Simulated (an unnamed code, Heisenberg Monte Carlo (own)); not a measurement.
**EuO: checking a spin model with pencil and paper**

Task: from a short table of exchange couplings for EuO, derive the molecular field and what follows from it.

Method: PBE with U = 6 eV on Eu f; plane-wave spin-polarised DFT, collinear, default PAW files, exchange couplings from one run's states, in the unnamed code.

Experimental background.

“Measurements of thermodynamic and transport properties of EuC2: a low-temperature analogue of EuO” (2011, arxiv:1103.0980) quotes from earlier work for EuO (bulk crystal): ordering temperature (Curie temperature, quoted) 69 K [literature value quoted in passing, without reference or sample details].

### 1. Starting point

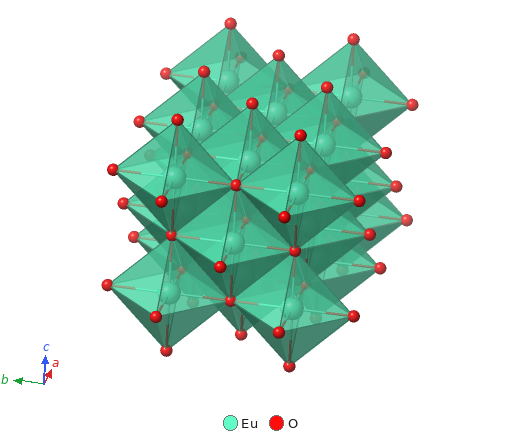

The cell as given, from a free direction (europium green, oxygen red). 2×1×1 cells are drawn. This picture shows the conventional cell, with its axes. Some periodic images of atoms are drawn too.

### 2. The couplings

Contents of input.yaml:

```yaml
crystal:
  lattice:
    - [0.0, 2.57195, 2.57195]
    - [2.57195, 0.0, 2.57195]
    - [2.57195, 2.57195, 0.0]
  atoms:
    - { symbol: Eu, position: [0.0, 0.0, 0.0], spin: 6.8 }
    - { symbol: O, position: [0.5, 0.5, 0.5] }
magnetization:
  spin_polarized: true
kpoints:
  mp_grid: { grid: [10, 10, 10] }
  band_path:
    path:
      - [0.0, 0.0, 0.0]
      - [0.5, 0.0, 0.5]
      - [0.625, 0.25, 0.625]
      - [0.375, 0.375, 0.75]
      - [0.0, 0.0, 0.0]
      - [0.5, 0.5, 0.5]
      - [0.5, 0.25, 0.75]
    npoints: 11
hamiltonian:
  xc: pbe
  hubbard: { sites: [{ species: Eu, l: f, u_eff: 6.0 }] }
scf:
  occupations: { method: fermi_dirac, width: 0.1 }
  lower_state_search: "off"
output:
  write_bands: true
  eigenstates:
    nscf_kmesh: { grid: [10, 10, 10] }
    top_band: c36
    exchange_couplings: { magnetic: [{ species: Eu }] }
checkpoint:
  read: ground.run
```

Run with:

```console
$ dft run input.yaml --threads 2 --pin off --max-ram 5120MiB --backend cpu --events-out ev --progress --plain --runs-dir out
```

Numbers of over 12 decimals in the logs are rounded to 6 here.

The log of the run:

```text
[...]
k-point 1 ↑: bands = [... 8 lower, 11.4392, 11.8619, 11.8619, 11.8967, 12.4822, 12.5479, 12.5479, 14.4358, ... 3 higher]
  k-point 2 ↑: bands = [... 8 lower, 11.4809, 11.7839, 11.7839, 11.8991, 12.2049, 12.2850, 12.2850, 15.6141, ... 3 higher]
  k-point 46 ↓: bands = [... 8 lower, 15.7881, 17.6529, 19.4620, 22.0250, 22.1583, 22.2264, 22.4443, 22.4646, ... 3 higher]
Occupation matrices written to <dir>
[key lines of the parts left out:]
SCF converged after 2 iterations
Magnetization: 7.0000 μB (15.0000 up, 8.0000 down)
Free energy (F): -9336.556038 eV
Fermi energy:    12.960806 eV
```

The job ended after 75 s (2 threads of Arm Neoverse V1, shared host; peak memory 1.3 GiB; 2.4 min of CPU time).

This run about the ferromagnetic state, at constrained moments, gave the couplings below. The convention is E = −Σ J_ij e_i·e_j over ordered pairs of unit vectors, so every pair counts twice and J > 0 favours parallel moments. The Eu atoms that carry the moments see the same couplings, so one of them stands for all; s is +1 for neighbours whose moment is parallel in this state and −1 for opposed ones.

```tsv
distance (Å)	neighbours z	s	J (meV)
3.64	12	+1	1.38
5.14	6	+1	0.362
6.30	24	+1	0.0141
7.27	12	+1	0.012
```

Shells beyond 7.27 Å are left out: from this cut on the running sum stays, over the next shells, within 2.5 % of the sum out to 10.9 Å, so closeness to the program's value is partly built in; the exercise shows the formula.

### 3. Mean-field temperature

Replace the neighbours of one spin by their thermal mean, ⟨e_j⟩ = s_j m ẑ. Since each pair enters the energy twice, the spin feels E = −h e_z with h = 2 J₀ m and J₀ = Σ z s J. A classical unit vector in this field has m = L(h/k_BT), and the Langevin function starts as L(x) ≈ x/3. A solution with m ≠ 0 first appears where 2 J₀/(3 k_BT) = 1.

| distance (Å) | z × s × J | term (meV) | running J₀ (meV) | 2 J₀/3k_B (K) |
| --- | --- | --- | --- | --- |
| 3.64 | 12 × (+1) × (1.38) | 16.6 | 16.6 | 128 |
| 5.14 | 6 × (+1) × (0.362) | 2.17 | 18.7 | 145 |
| 6.30 | 24 × (+1) × (0.0141) | 0.338 | 19.1 | 148 |
| 7.27 | 12 × (+1) × (0.012) | 0.144 | 19.2 | 149 |

With k_B = 0.08617 meV/K: T = 2 × 19.21 / (3 × 0.08617) = 149 K. The program, summing all shells, gives 153 K.

### 4. Spin waves

A small precession e_i ∝ exp(iq·R_i) about the ferromagnet obeys ħω(q) = (2g/μ)[J(0) − J(q)], without damping, with g = 2, μ = 6.999 the moment in Bohr magnetons that a rotation carries, and J(q) = Σ J cos(q·R). At the point W, q = (0.500, 0.250, 0.750) in fractions of the reciprocal vectors:

| distance (Å) | z | Σ cos(q·R) | (z − Σ cos) × J (meV) |
| --- | --- | --- | --- |
| 3.64 | 12 | -4.00 | 22.1 |
| 5.14 | 6 | 2.00 | 1.45 |
| 6.30 | 24 | 8.00 | 0.226 |
| 7.27 | 12 | -4.00 | 0.192 |

The sum is 23.9 meV, so ħω = 4 × 23.95 / 6.999 = 13.7 meV. The program's branch has 14.0 meV there.

### 5. Spin-wave stiffness

For small q, 1 − cos(q·R) ≈ (q·R)²/2, and the mean over directions gives q²R²/6. So ħω = D q² with D = (4/μ) Σ z J R²/6 = 28.3 meV Å² from the listed shells; the program's fit gives 31.9 meV Å². The weight R² lets far shells count more here than in J₀, so the short table is less accurate for D.

### 6. Energies of other orders

The energy of a collinear order is −Σ z s J a spin, with the signs s of that order. Summed by program over every pair out to 10.9 Å, against the free energies of self-consistent runs at a smearing of 0.1 eV (meV a magnetic atom, above «ferro +»; q in fractions of the reciprocal vectors of the smallest cell):

| typed order | from the couplings | self-consistent | largest moment (μB) |
| --- | --- | --- | --- |
| antiferro q=(0,0,1/2) +− | 21.7 | 20.4 | 6.75 |
| antiferro q=(0,1/2,1/2) +− | 23.1 | 21.5 | 6.74 |

### 7. Results

| Quantity | Value |
| --- | --- |
| J₀ from the table | 19.2 meV |
| mean-field temperature by hand | 149 K |
| mean-field temperature of the program | 153 K |
| magnon at W, by hand and by the program | 13.7 and 14.0 meV |
| spin-wave stiffness, by hand and by the program | 28.3 and 31.9 meV Å² |

What this shows: The table gives J₀ = 19.2 meV and a mean-field temperature of 149 K, 2.6 % from the program's value. Summed by distance, the neighbours at 3.64 Å support the order most, with 16.6 meV. The couplings miss the energies of the other orders by up to 7 %; leaving out the last 1 Å of pairs moves the sums by up to 0.0342 meV. Fluctuations lower the estimate: 122 K by Tyablikov, 119 K by Monte Carlo (own code), smoothed heat-capacity peak and 130 K by its susceptibility peak, against 153 K in mean field. Possible causes of the miss against experiment: the U used is a customary value.

**Limits.** The temperatures are classical; the common factor (S+1)/S = 1.3 would raise each of them and widen every miss. On simple test lattices, Monte Carlo cells of this size put the heat-capacity peak about 5 % under the transition. This exercise is set only for crystals whose listed pairs give the program's mean-field value within 4 %, so that agreement is no test of the method. Temperatures are for classical spins of fixed length. Couplings of f moments are uncertain: rigid ones can be several times the constrained ones, and both can miss. The cell is a database entry; whether it is the phase that this substance takes at low temperature was not checked, so the results belong to this structure alone. The program's own search for lower states was off in the run that this rests on. The 4f shell is half filled, so it carries no orbital moment to first order.

Comparison with the measured values:

| quantity | measured | mean field, by hand | Tyablikov | Monte Carlo (own code), smoothed heat-capacity peak | its susceptibility peak |
| --- | --- | --- | --- | --- | --- |
| ordering temperature (K) | 69 | 149 (+115.4 %) | 122 (+76.9 %) | 119 (+72.6 %) | 130 (+88.1 %) |

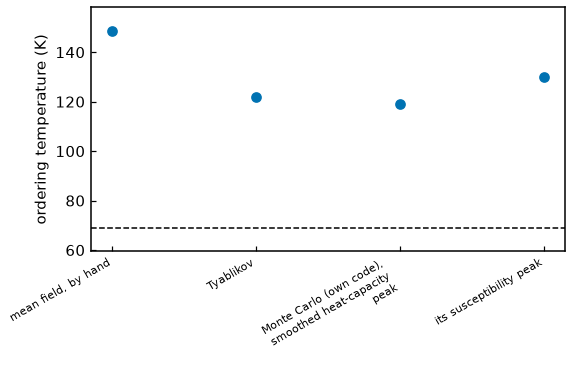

The ordering temperature by level; the dashed line is the measured value.

Measured values from arxiv:1103.0980 (2011).

Verdict: For the ordering temperature, of the levels listed nearest comes Monte Carlo (own code), smoothed heat-capacity peak (+72.6 %, a clear miss) and farthest mean field, by hand (+115.4 %, a clear miss). No cell relaxation is part of this session.

[Logs and program files are shortened in this print: banners, set-up blocks, solver, clock and traceback lines can be left out without a mark of their own.]

[Logs are printed without paths, hosts, clocks, repeated set-up lines and the standing remarks that a program may print on its own settings, such as how far it seeks lower states.]

[Hosts, paths, dates, database ids (printed as entryN), source tags and the programs' standing remarks are cut or masked in the printed files.]

[Where a cell is said to come from a database of computed structures, the database is the Materials Project.]
